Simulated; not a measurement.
## Molecular dynamics of C2H7InNO (part 1 of 3)

System: C2H7InNO, multiplicity 2.
Method: UKS BLYP-d4/def2-SVP.

The geometry comes from this level: PBE0-D4/def2-TZVP.

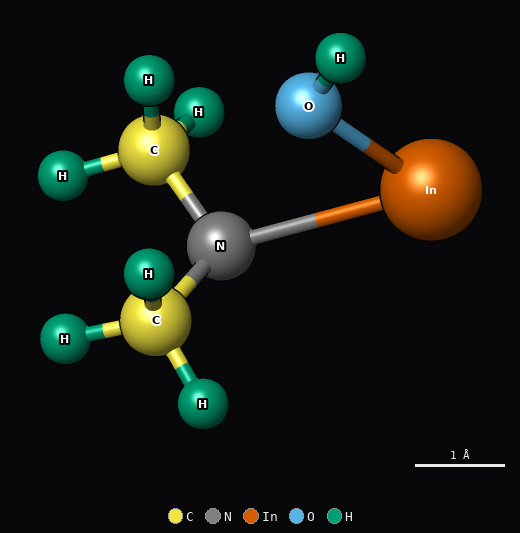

Fig. 1: The structure as given in the input (ball-and-stick view, seen at a tilt). Sticks mark near contacts.

### The input
```yaml
crystal:
  periodic: [false, false, false]
  atoms:
    - {symbol: C, position_ang: [-1.140473, -0.752767, 0.410994]}
    - {symbol: N, position_ang: [0.022474, -0.685603, -0.410974]}
    - {symbol: C, position_ang: [1.248153, -0.633711, 0.315350]}
    - {symbol: In, position_ang: [-0.138628, 0.966597, -2.383175]}
    - {symbol: O, position_ang: [-0.149818, 2.070438, -0.621094]}
    - {symbol: H, position_ang: [-1.343711, 0.266122, 0.775068]}
    - {symbol: H, position_ang: [-2.004589, -1.076353, -0.173669]}
    - {symbol: H, position_ang: [-1.010689, -1.408897, 1.280607]}
    - {symbol: H, position_ang: [1.367492, 0.394813, 0.689084]}
    - {symbol: H, position_ang: [2.093142, -0.850749, -0.341880]}
    - {symbol: H, position_ang: [1.260603, -1.313706, 1.176300]}
    - {symbol: H, position_ang: [-0.203956, 3.023825, -0.716621]}
basis:
  gaussian: {orbitals: def2-SVP}
magnetization: {spin_polarized: true, initial_magnetization: 1}
hamiltonian: {xc: {name: BLYP}, dispersion: d4}
md: {timestep: 0.5 fs, n_steps: 50, ensemble: nve, temperature: 1000, initial_velocities: maxwell_boltzmann, seed: 601}
```

Hardware: 2 CPU threads, shared host.

Launch command:
```bash
dft run in.yaml --threads 2 --pin off --events-out ev --progress --plain --max-ram 32768MiB --backend cpu
```

### Output
```
Functional definition: BLYP
  name "BLYP"
  cite "Becke, Phys. Rev. A 38, 3098 (1988) doi:10.1103/PhysRevA.38.3098"
  cite "Lee, Yang & Parr, Phys. Rev. B 37, 785 (1988) doi:10.1103/PhysRevB.37.785"
  parameter beta = 0.0042
  parameter a = 0.04918
  parameter b = 0.132
  parameter c = 0.2533
  parameter d = 0.349
  exchange = b88_x(beta = beta)
  correlation = lyp_c(a = a, b = b, c = c, d = d)
1353 factors; their error is unknown
mean field evaluation 1: about -10863.1077 eV, gradient 7.1e1 eV
mean field evaluation 2: about -10490.3381 eV, gradient 2.1e2 eV
mean field evaluation 4: about -10856.8702 eV, gradient 8.0e1 eV
mean field evaluation 8: about -10890.7758 eV, gradient 1.3e0 eV
mean field evaluation 16: about -10890.7321 eV, gradient 3.7e-3 eV
mean field evaluation 32: about -10889.6910 eV, gradient 5.2e0 eV
mean field -10890.73214394 eV, -400.2270242865 hartree, gradient 1.9e-5 eV, S^2 0.753197; 4 other end points of the search recorded, 0 dependent functions left out
the calculation of the forces begins
reference -10890.73248472 eV, -400.2270368097 hartree; 28, 27 occupied and 89, 90 virtual orbitals, 1353 factors
md step     0: t =     0.00 fs  T =  1000.0 K  F+E_penalty+E_count = -10891.34482192 eV  E_kin = 1.292600 eV  conserved = -10890.05222193 eV  (76 SCF iters)
these checks for a lower state are left out or cut short: starts, cluster_reference, orbital_swaps, neighbouring_geometries, increment
1353 factors; their error is unknown
mean field -10890.70011703 eV, -400.2258473191 hartree, gradient 2.8e-5 eV, S^2 0.753258; 0 other end points of the search recorded, 0 dependent functions left out
the calculation of the forces begins
reference -10890.70045813 eV, -400.2258598543 hartree; 28, 27 occupied and 89, 90 virtual orbitals, 1353 factors
md step     1: t =     0.50 fs  T =   975.3 K  F+E_penalty+E_count = -10891.31208104 eV  E_kin = 1.260628 eV  conserved = -10890.05145309 eV  (36 SCF iters, 3 dispersion substeps)
[... from here on the SCF iterations and repeated set-up lines of each step are left out, up to the last step ...]
md step     2: t =     1.00 fs  T =   890.0 K  F+E_penalty+E_count = -10891.19938248 eV  E_kin = 1.150387 eV  conserved = -10890.04899556 eV  (36 SCF iters, 3 dispersion substeps)
md step     3: t =     1.50 fs  T =   772.2 K  F+E_penalty+E_count = -10891.04399450 eV  E_kin = 0.998114 eV  conserved = -10890.04588049 eV  (36 SCF iters, 3 dispersion substeps)
md step     4: t =     2.00 fs  T =   657.3 K  F+E_penalty+E_count = -10890.89308743 eV  E_kin = 0.849564 eV  conserved = -10890.04352336 eV  (36 SCF iters, 3 dispersion substeps)
md step     5: t =     2.50 fs  T =   572.2 K  F+E_penalty+E_count = -10890.78250850 eV  E_kin = 0.739649 eV  conserved = -10890.04285961 eV  (37 SCF iters, 3 dispersion substeps)
md step     6: t =     3.00 fs  T =   525.4 K  F+E_penalty+E_count = -10890.72284568 eV  E_kin = 0.679177 eV  conserved = -10890.04366886 eV  (37 SCF iters, 3 dispersion substeps)
md step     7: t =     3.50 fs  T =   508.4 K  F+E_penalty+E_count = -10890.70213170 eV  E_kin = 0.657188 eV  conserved = -10890.04494367 eV  (37 SCF iters, 3 dispersion substeps)
md step     8: t =     4.00 fs  T =   506.3 K  F+E_penalty+E_count = -10890.70022723 eV  E_kin = 0.654382 eV  conserved = -10890.04584501 eV  (37 SCF iters, 3 dispersion substeps)
md step     9: t =     4.50 fs  T =   507.0 K  F+E_penalty+E_count = -10890.70157835 eV  E_kin = 0.655405 eV  conserved = -10890.04617356 eV  (37 SCF iters, 3 dispersion substeps)
md step    10: t =     5.00 fs  T =   505.1 K  F+E_penalty+E_count = -10890.69905834 eV  E_kin = 0.652885 eV  conserved = -10890.04617296 eV  (36 SCF iters, 3 dispersion substeps)
md step    11: t =     5.50 fs  T =   498.9 K  F+E_penalty+E_count = -10890.69106102 eV  E_kin = 0.644911 eV  conserved = -10890.04614974 eV  (35 SCF iters, 3 dispersion substeps)
md step    12: t =     6.00 fs  T =   488.2 K  F+E_penalty+E_count = -10890.67723338 eV  E_kin = 0.630985 eV  conserved = -10890.04624858 eV  (36 SCF iters, 3 dispersion substeps)
md step    13: t =     6.50 fs  T =   471.9 K  F+E_penalty+E_count = -10890.65636497 eV  E_kin = 0.609957 eV  conserved = -10890.04640786 eV  (34 SCF iters, 3 dispersion substeps)
md step    14: t =     7.00 fs  T =   449.4 K  F+E_penalty+E_count = -10890.62727579 eV  E_kin = 0.580856 eV  conserved = -10890.04642020 eV  (36 SCF iters, 3 dispersion substeps)
md step    15: t =     7.50 fs  T =   422.2 K  F+E_penalty+E_count = -10890.59180865 eV  E_kin = 0.545755 eV  conserved = -10890.04605396 eV  (36 SCF iters, 3 dispersion substeps)
md step    16: t =     8.00 fs  T =   396.7 K  F+E_penalty+E_count = -10890.55803614 eV  E_kin = 0.512827 eV  conserved = -10890.04520891 eV  (36 SCF iters, 3 dispersion substeps)
md step    17: t =     8.50 fs  T =   384.6 K  F+E_penalty+E_count = -10890.54126821 eV  E_kin = 0.497196 eV  conserved = -10890.04407202 eV  (36 SCF iters, 3 dispersion substeps)
md step    18: t =     9.00 fs  T =   400.3 K  F+E_penalty+E_count = -10890.56056495 eV  E_kin = 0.517367 eV  conserved = -10890.04319827 eV  (36 SCF iters, 3 dispersion substeps)
md step    19: t =     9.50 fs  T =   453.7 K  F+E_penalty+E_count = -10890.62984697 eV  E_kin = 0.586476 eV  conserved = -10890.04337066 eV  (36 SCF iters, 3 dispersion substeps)
md step    20: t =    10.00 fs  T =   542.4 K  F+E_penalty+E_count = -10890.74624394 eV  E_kin = 0.701155 eV  conserved = -10890.04508900 eV  (35 SCF iters, 3 dispersion substeps)
md step    21: t =    10.50 fs  T =   646.4 K  F+E_penalty+E_count = -10890.88342180 eV  E_kin = 0.835487 eV  conserved = -10890.04793438 eV  (36 SCF iters, 3 dispersion substeps)
md step    22: t =    11.00 fs  T =   733.4 K  F+E_penalty+E_count = -10890.99857327 eV  E_kin = 0.948026 eV  conserved = -10890.05054702 eV  (37 SCF iters, 3 dispersion substeps)
md step    23: t =    11.50 fs  T =   774.6 K  F+E_penalty+E_count = -10891.05277491 eV  E_kin = 1.001300 eV  conserved = -10890.05147502 eV  (39 SCF iters, 3 dispersion substeps)
md step    24: t =    12.00 fs  T =   759.9 K  F+E_penalty+E_count = -10891.03239756 eV  E_kin = 0.982234 eV  conserved = -10890.05016340 eV  (39 SCF iters, 3 dispersion substeps)
md step    25: t =    12.50 fs  T =   703.8 K  F+E_penalty+E_count = -10890.95713616 eV  E_kin = 0.909775 eV  conserved = -10890.04736148 eV  (40 SCF iters, 3 dispersion substeps)
md step    26: t =    13.00 fs  T =   637.4 K  F+E_penalty+E_count = -10890.86861231 eV  E_kin = 0.823872 eV  conserved = -10890.04474025 eV  (41 SCF iters, 3 dispersion substeps)
md step    27: t =    13.50 fs  T =   589.4 K  F+E_penalty+E_count = -10890.80560089 eV  E_kin = 0.761832 eV  conserved = -10890.04376915 eV  (43 SCF iters, 3 dispersion substeps)
md step    28: t =    14.00 fs  T =   570.8 K  F+E_penalty+E_count = -10890.78247960 eV  E_kin = 0.737878 eV  conserved = -10890.04460133 eV  (43 SCF iters, 3 dispersion substeps)
md step    29: t =    14.50 fs  T =   572.8 K  F+E_penalty+E_count = -10890.78660421 eV  E_kin = 0.740458 eV  conserved = -10890.04614637 eV  (45 SCF iters, 3 dispersion substeps)
md step    30: t =    15.00 fs  T =   577.5 K  F+E_penalty+E_count = -10890.79371990 eV  E_kin = 0.746516 eV  conserved = -10890.04720397 eV  (46 SCF iters, 3 dispersion substeps)
md step    31: t =    15.50 fs  T =   571.3 K  F+E_penalty+E_count = -10890.78578301 eV  E_kin = 0.738476 eV  conserved = -10890.04730720 eV  (47 SCF iters, 3 dispersion substeps)
md step    32: t =    16.00 fs  T =   550.9 K  F+E_penalty+E_count = -10890.75876506 eV  E_kin = 0.712076 eV  conserved = -10890.04668937 eV  (48 SCF iters, 3 dispersion substeps)
md step    33: t =    16.50 fs  T =   521.6 K  F+E_penalty+E_count = -10890.72001129 eV  E_kin = 0.674156 eV  conserved = -10890.04585576 eV  (47 SCF iters, 3 dispersion substeps)
md step    34: t =    17.00 fs  T =   491.8 K  F+E_penalty+E_count = -10890.68099821 eV  E_kin = 0.635758 eV  conserved = -10890.04524064 eV  (46 SCF iters, 3 dispersion substeps)
md step    35: t =    17.50 fs  T =   468.6 K  F+E_penalty+E_count = -10890.65071544 eV  E_kin = 0.605667 eV  conserved = -10890.04504854 eV  (47 SCF iters, 3 dispersion substeps)
md step    36: t =    18.00 fs  T =   454.2 K  F+E_penalty+E_count = -10890.63235302 eV  E_kin = 0.587124 eV  conserved = -10890.04522949 eV  (43 SCF iters, 3 dispersion substeps)
md step    37: t =    18.50 fs  T =   447.4 K  F+E_penalty+E_count = -10890.62384396 eV  E_kin = 0.578280 eV  conserved = -10890.04556371 eV  (110 SCF iters, 3 dispersion substeps)
md step    38: t =    19.00 fs  T =   445.0 K  F+E_penalty+E_count = -10890.62104705 eV  E_kin = 0.575227 eV  conserved = -10890.04581976 eV  (42 SCF iters, 3 dispersion substeps)
md step    39: t =    19.50 fs  T =   445.1 K  F+E_penalty+E_count = -10890.62120740 eV  E_kin = 0.575316 eV  conserved = -10890.04589184 eV  (41 SCF iters, 3 dispersion substeps)
md step    40: t =    20.00 fs  T =   447.8 K  F+E_penalty+E_count = -10890.62459598 eV  E_kin = 0.578776 eV  conserved = -10890.04582003 eV  (41 SCF iters, 3 dispersion substeps)
md step    41: t =    20.50 fs  T =   455.1 K  F+E_penalty+E_count = -10890.63396139 eV  E_kin = 0.588275 eV  conserved = -10890.04568628 eV  (41 SCF iters, 3 dispersion substeps)
md step    42: t =    21.00 fs  T =   470.1 K  F+E_penalty+E_count = -10890.65317526 eV  E_kin = 0.607627 eV  conserved = -10890.04554836 eV  (42 SCF iters, 3 dispersion substeps)
md step    43: t =    21.50 fs  T =   495.4 K  F+E_penalty+E_count = -10890.68590697 eV  E_kin = 0.640339 eV  conserved = -10890.04556755 eV  (41 SCF iters, 3 dispersion substeps)
md step    44: t =    22.00 fs  T =   531.2 K  F+E_penalty+E_count = -10890.73276217 eV  E_kin = 0.686666 eV  conserved = -10890.04609574 eV  (41 SCF iters, 3 dispersion substeps)
md step    45: t =    22.50 fs  T =   571.7 K  F+E_penalty+E_count = -10890.78625617 eV  E_kin = 0.738963 eV  conserved = -10890.04729328 eV  (41 SCF iters, 3 dispersion substeps)
md step    46: t =    23.00 fs  T =   603.9 K  F+E_penalty+E_count = -10890.82915133 eV  E_kin = 0.780565 eV  conserved = -10890.04858675 eV  (41 SCF iters, 3 dispersion substeps)
md step    47: t =    23.50 fs  T =   614.4 K  F+E_penalty+E_count = -10890.84305737 eV  E_kin = 0.794119 eV  conserved = -10890.04893814 eV  (40 SCF iters, 3 dispersion substeps)
md step    48: t =    24.00 fs  T =   599.7 K  F+E_penalty+E_count = -10890.82304769 eV  E_kin = 0.775137 eV  conserved = -10890.04791059 eV  (40 SCF iters, 3 dispersion substeps)
md step    49: t =    24.50 fs  T =   570.4 K  F+E_penalty+E_count = -10890.78359775 eV  E_kin = 0.737341 eV  conserved = -10890.04625652 eV  (40 SCF iters, 3 dispersion substeps)
these checks for a lower state are left out or cut short: starts, cluster_reference, orbital_swaps, neighbouring_geometries, increment
1353 factors; their error is unknown
mean field -10890.16073012 eV, -400.2060252159 hartree, gradient 6.4e-6 eV, S^2 0.753298; 0 other end points of the search recorded, 0 dependent functions left out
the calculation of the forces begins
reference -10890.16107775 eV, -400.2060379911 hartree; 28, 27 occupied and 89, 90 virtual orbitals, 1353 factors
1353 factors; their error is unknown
mean field evaluation 512: about -10890.1441 eV, gradient 3.4e0 eV
mean field evaluation 544: about -10890.1282 eV, gradient 9.3e-1 eV
mean field -10890.16073012 eV, -400.2060252159 hartree, gradient 1.8e-5 eV, S^2 0.753298; 6 other end points of the search recorded, 0 dependent functions left out
the calculation of the forces begins
reference -10890.16107775 eV, -400.2060379911 hartree; 28, 27 occupied and 89, 90 virtual orbitals, 1353 factors
md step    50: t =    25.00 fs  T =   543.6 K  F+E_penalty+E_count = -10890.74788156 eV  E_kin = 0.702653 eV  conserved = -10890.04522891 eV  (106 SCF iters, 3 dispersion substeps)
```

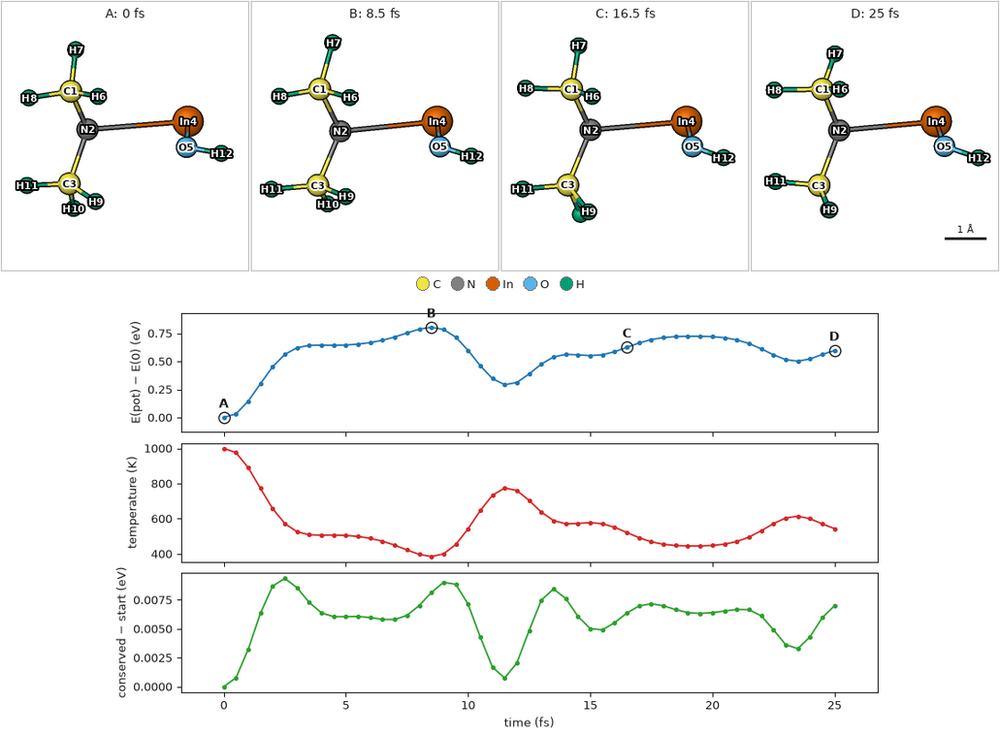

Fig. 2: Frames of the molecular dynamics (ball-and-stick, seen at a tilt) above the curves, on which the letters mark them. The trajectory kept here has 51 frames over 25 fs. The temperature starts at 1000 K, ranges from 385 to 1000 K and averages 537 K over the second half. The potential energy ends 0.597 eV above its first value. The conserved quantity stays within 0.0094 eV. After an unweighted best fit of the last frame on the first, the root-mean-square displacement is 0.22 Å, and H9 has moved furthest (0.40 Å).

```
Total energy: -10890.74822919 eV, -400.2276154086 hartree
Atom 0 at    -1.186018    -0.747007     0.348554 Å, force     2.621231    -2.143013     2.793593 eV/Å
Atom 1 at     0.015894    -0.605388    -0.375755 Å, force     1.277316     0.857119    -1.098493 eV/Å
Atom 2 at     1.318255    -0.689923     0.221233 Å, force     0.393485     0.341697    -0.176939 eV/Å
Atom 3 at    -0.133494     0.938384    -2.362524 Å, force    -0.020163     0.675696     0.244768 eV/Å
Atom 4 at    -0.214485     2.276712    -0.649590 Å, force    -0.065547    -1.280694    -0.287733 eV/Å
Atom 5 at    -1.518156     0.096704     0.921866 Å, force     0.034939     1.275986     0.937881 eV/Å
Atom 6 at    -1.901418    -0.903880    -0.356743 Å, force    -3.002607    -0.837387    -2.332843 eV/Å
Atom 7 at    -1.101173    -1.685870     1.065846 Å, force    -0.326194     1.289346    -0.782317 eV/Å
Atom 8 at     1.590516     0.120742     0.966008 Å, force    -0.257949    -0.012164    -0.617439 eV/Å
Atom 9 at     2.166186    -0.828995    -0.547083 Å, force    -1.015520     0.433258     0.657858 eV/Å
Atom 10 at     1.292837    -1.571527     0.839762 Å, force     0.297884    -1.250702     0.830765 eV/Å
Atom 11 at    -0.130064     3.234051    -0.724673 Å, force     0.063125     0.650857    -0.169100 eV/Å
Dipole moment:     0.085347    -0.344252     0.308726 e Å
```

### Trajectory as extended XYZ (Å, eV, eV/Å), 37 of the 51 frames kept, from step=0 to step=50
```
12
Properties=species:S:1:pos:R:3:forces:R:3 step=0 time_fs=0.0 energy=-10891.34482 temperature=1000.0
C    -1.1405   -0.7528    0.4110    0.0460  -0.0776  -0.1401
N     0.0225   -0.6856   -0.4110   -0.0064  -0.1557  -0.3228
C     1.2482   -0.6337    0.3154   -0.0465  -0.0790  -0.1403
In   -0.1386    0.9666   -2.3832   -0.0113  -0.2136  -0.7642
O    -0.1498    2.0704   -0.6211    0.0501  -0.6042   0.6928
H    -1.3437    0.2661    0.7751   -0.1353   0.5271   0.1823
H    -2.0046   -1.0764   -0.1737   -0.4961  -0.1297  -0.2772
H    -1.0107   -1.4089    1.2806    0.0223  -0.3199   0.4896
H     1.3675    0.3948    0.6891    0.0933   0.5329   0.1868
H     2.0931   -0.8507   -0.3419    0.4829  -0.0704  -0.3179
H     1.2606   -1.3137    1.1763    0.0518  -0.3275   0.4828
H    -0.2040    3.0238   -0.7166   -0.0508   0.9178  -0.0718
12
Properties=species:S:1:pos:R:3:forces:R:3 step=1 time_fs=0.5 energy=-10891.31208 temperature=975.3
C    -1.1471   -0.7550    0.4089    1.2284  -0.3331   0.7180
N     0.0258   -0.6801   -0.4123   -0.2550  -0.2531  -0.2073
C     1.2502   -0.6386    0.3172    0.1988   0.8019  -0.5517
In   -0.1385    0.9660   -2.3824   -0.0081  -0.2024  -0.7889
O    -0.1512    2.0741   -0.6238    0.0355  -0.2737   0.6945
H    -1.3411    0.2588    0.7638   -0.1613   0.8006   0.3731
H    -1.9949   -1.0517   -0.1623   -1.2618  -0.5246  -0.8303
H    -1.0000   -1.4242    1.2937   -0.1584   0.0929  -0.0600
H     1.3517    0.4248    0.6890    0.1333  -0.3325  -0.0568
H     2.0896   -0.8590   -0.3665    0.2479   0.0997   0.0041
H     1.2719   -1.3263    1.1597    0.0336  -0.4523   0.7576
H    -0.2022    3.0352   -0.7084   -0.0329   0.5766  -0.0523
```

Time and hardware: the run behind this (12 atoms in its input) took 2.9 min on 2 threads of AMD EPYC 7R13. The machine was shared with other jobs. The program was a development build.
